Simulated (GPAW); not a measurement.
# Cost against accuracy in the optics of GaN, part 2 of 2

Settings are changed, step by step, from a base run on GaN.

GPAW 26.7.0; DFT, RPBE, plane-wave PAW (GPAW data sets), scalar-relativistic, RPA, optical limit.

So far, electronic dielectric constant ε∞, mean over x, y and z (by symmetry where fewer were run): step 4 (dielectric function, RPA) 6.09.

## Step 7: Local-field cutoff, 130 eV (continued)

The Im ε has structure finer than the step of the table below, so its rows give means over 0.5 eV, whole bins alone (the curve runs from 0 to 15.0 eV). Peaks (eV: height): base run 3.02: 2.91, 3.81: 3.00, 5.87: 6.49, 6.49: 8.34, 7.32: 8.46, 9.22: 5.87, 11.79: 5.80; local-field cutoff, 130 eV 3.02: 2.61, 6.55: 7.92, 7.50: 8.80, 9.22: 5.91, 11.79: 5.85.

The runs together. The Im ε by photon energy; means over each step:

| photon energy (eV) | base run | local-field cutoff, 130 eV |
| --- | --- | --- |
| 0.5 | 0.0290 | 0.0266 |
| 1.0 | 0.0957 | 0.0883 |
| 1.5 | 0.549 | 0.513 |
| 2.0 | 1.34 | 1.23 |
| 2.5 | 1.43 | 1.29 |
| 3.0 | 2.18 | 1.95 |
| 3.5 | 1.85 | 1.60 |
| 4.0 | 2.52 | 2.18 |
| 4.5 | 2.72 | 2.31 |
| 5.0 | 3.54 | 2.96 |
| 5.5 | 4.66 | 3.88 |
| 6.0 | 5.95 | 5.25 |
| 6.5 | 7.52 | 6.98 |
| 7.0 | 7.38 | 7.23 |
| 7.5 | 7.46 | 8.03 |
| 8.0 | 4.98 | 5.49 |
| 8.5 | 3.18 | 3.53 |
| 9.0 | 4.49 | 4.54 |
| 9.5 | 5.44 | 5.56 |
| 10.0 | 5.03 | 5.19 |
| 10.5 | 4.14 | 4.28 |
| 11.0 | 4.01 | 4.09 |
| 11.5 | 4.91 | 4.93 |
| 12.0 | 5.25 | 5.29 |
| 12.5 | 4.15 | 4.19 |
| 13.0 | 3.11 | 3.13 |
| 13.5 | 2.43 | 2.45 |
| 14.0 | 2.04 | 2.06 |
| 14.5 | 1.54 | 1.55 |

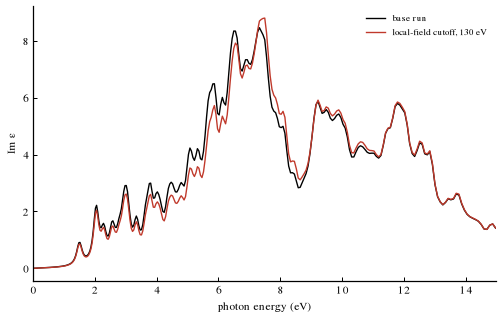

Im ε, plotted against photon energy.

ε∞ goes from 6.09 to 5.87 and the main peak goes from 7.33 to 7.47 eV, at about the same cost with the bands' step included (this step alone took 4.1 s, against 3.4 s).

## Step 8: Broadening, 0.02 eV

Only the lines' width or shape changes, not the transitions.

Input file df.py:

```python
from gpaw.response.df import DielectricFunction

df = DielectricFunction('full.gpw', frequencies={'type': 'nonlinear', 'domega0': 0.03, 'omega2': 8},
                        ecut=50,
                        eta=0.02,
                        nbands=18,
                        txt='df.txt')
for direction in ['x']:
    df.get_dielectric_function(xc='RPA', direction=direction, filename=f'df_{direction}.csv')
```

Started as:

```console
OMP_NUM_THREADS=1 python df.py
```

What it wrote:

```text
Using integrator: PointIntegrator
NonLinearFrequencyDescriptor(from 0.000 to 49.462 eV, 464 points)
Nonperiodic BCs:  [False False False]
Using integrator: PointIntegrator
NonLinearFrequencyDescriptor(from 0.000 to 49.462 eV, 464 points)
Nonperiodic BCs:  [False False False]

Calculating chi0 body with:
    Ground state adapter containing:
    Number of spins: 1
    Number of kpoints: 4096
    Number of irreducible kpoints: 145
    Number of completely occupied states: 4
    Number of partially occupied states: 4

    Linear response parametrization:
    q_c: [0.0, 0.0, 0.0]
[...]
Calculating chi0 optical extensions with:
    Ground state adapter containing:
    Number of spins: 1
    Number of kpoints: 4096
    Number of irreducible kpoints: 145
    Number of completely occupied states: 4
    Number of partially occupied states: 4

    Linear response parametrization:
    Number of frequency points: 464
    Planewave cutoff: 50.0
    Number of bands: 18
    Number of planewaves: 15
    Broadening (eta): 0.02
Integrating chi0 head and wings.

Symmetries of q_c:
    Direct symmetries (Uq -> q): 24
    Indirect symmetries (TUq -> q): 24
In total 48 allowed symmetries.

145 groups of equivalent kpoints. 96.4599609375% reduction.

Integral kind: spectral function wings
```

It took 3.4 s on 1 thread of Intel Xeon Platinum 8375C at 2.90GHz (Ice Lake), shared host; peak memory 0.2 GiB.

Numbers from this step:

```
electronic dielectric constant ε∞, mean over x, y and z (by symmetry where fewer were run) : 6.093
```

The sum runs over mesh points 0.15 Å⁻¹ apart with no interpolation, so peaks are partly noise of the mesh and static values carry its error.

The Im ε has structure finer than the step of the table below, so its rows give means over 0.5 eV, whole bins alone (the curve runs from 0 to 15.0 eV). Peaks (eV: height): base run 3.02: 2.91, 3.81: 3.00, 5.87: 6.49, 6.49: 8.34, 7.32: 8.46, 9.22: 5.87, 11.79: 5.80; broadening, 0.02 eV 5.87: 9.02, 6.12: 8.21, 6.49: 10.3, 6.60: 10.4, 6.87: 8.14, 7.32: 10.1, 7.50: 10.6.

The runs together. Im ε against photon energy; means over each step:

| photon energy (eV) | base run | broadening, 0.02 eV |
| --- | --- | --- |
| 0.5 | 0.0290 | 0.00583 |
| 1.0 | 0.0957 | 0.0198 |
| 1.5 | 0.549 | 0.521 |
| 2.0 | 1.34 | 1.36 |
| 2.5 | 1.43 | 1.35 |
| 3.0 | 2.18 | 2.33 |
| 3.5 | 1.85 | 1.71 |
| 4.0 | 2.52 | 2.59 |
| 4.5 | 2.72 | 2.67 |
| 5.0 | 3.54 | 3.52 |
| 5.5 | 4.66 | 4.70 |
| 6.0 | 5.95 | 5.97 |
| 6.5 | 7.52 | 8.00 |
| 7.0 | 7.38 | 7.48 |
| 7.5 | 7.46 | 7.97 |
| 8.0 | 4.98 | 5.05 |
| 8.5 | 3.18 | 2.70 |
| 9.0 | 4.49 | 4.61 |
| 9.5 | 5.44 | 5.54 |
| 10.0 | 5.03 | 5.25 |
| 10.5 | 4.14 | 4.04 |
| 11.0 | 4.01 | 3.88 |
| 11.5 | 4.91 | 5.05 |
| 12.0 | 5.25 | 5.56 |
| 12.5 | 4.15 | 4.13 |
| 13.0 | 3.11 | 3.12 |
| 13.5 | 2.43 | 2.43 |
| 14.0 | 2.04 | 2.01 |
| 14.5 | 1.54 | 1.46 |

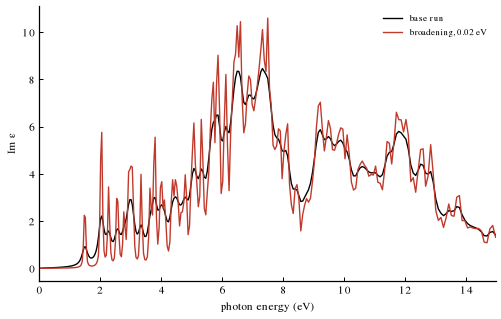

Im ε against photon energy.

ε∞ stays at 6.09, at about the same cost with the bands' step included (this step alone took 3.4 s, against 3.4 s).

## Step 9: Runs side by side

Times include the step that made the bands; memory is that of the last step alone.

Times are for 1 thread of Intel Xeon Platinum 8375C at 2.90GHz (Ice Lake), shared host. The runs compared:

| no. | run | electronic dielectric constant ε∞, mean over x, y and z (by symmetry where fewer were run) | time | memory (GiB) |
| --- | --- | --- | --- | --- |
| 1 | dielectric function, RPA | 6.091 | 17 s | 0.2 |
| 2 | scissors of 2 eV | 4.822 | 17 s | 0.2 |
| 3 | bootstrap kernel with scissors of 2 eV | 5.621 | 16 s | 0.2 |
| 4 | local-field cutoff, 130 eV | 5.867 | 17 s | 0.28 |
| 5 | broadening, 0.02 eV (k not converged) | 6.093 | 17 s | 0.2 |

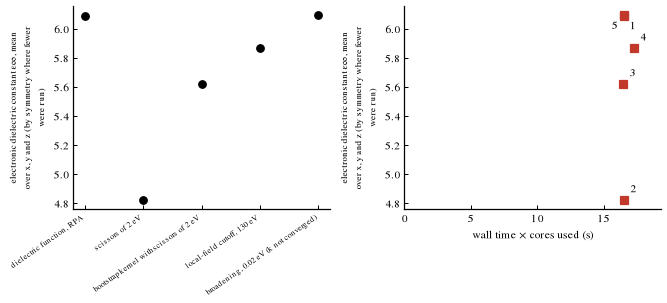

The series as plots; the last panel sets the first result against cost, with the runs numbered as in the table.

## Step 10: What came out

```json
{"electronic dielectric constant ε∞, mean over x, y and z (by symmetry where fewer were run) (RPA)": "6.09", "main peak of Im epsilon, first axis": "7.33 eV"}
```

ε∞ moves most in “scissors of 2 eV” (-21 %), “bootstrap kernel with scissors of 2 eV” (-8 %) and “local-field cutoff, 130 eV” (-4 %). It changes by under 1 % in “broadening, 0.02 eV”. On the mesh the gap is 1.50 eV and the least direct gap 1.50 eV. Across the runs of step 9 the electronic dielectric constant ε∞, mean over x, y and z (by symmetry where fewer were run) runs from 4.82 (scissors of 2 eV) to 6.09 (broadening, 0.02 eV (k not converged)). In the base spectrum excitons and phonon-assisted transitions are missing; RPBE gaps are as a rule too small, which pulls the onset down and ε∞ up. Long-range and bootstrap kernels model the attraction of electron and hole only roughly. The sum runs over mesh points, so small or evenly spaced maxima can still be ripples of the mesh. Besides steps told in other documents, this task had 1 run with a known fault of program or setting; those not told in a step above aren't shown.

[Machine, clock and banner lines and Python warnings are left out of the logs.]

[Logs are printed without paths, hosts, clocks, repeated set-up lines and the standing remarks that a program may print on its own settings, such as how far it seeks lower states.]

[Hosts, paths, dates, database ids (printed as entryN), source tags and the programs' standing remarks are cut or masked in the printed files.]
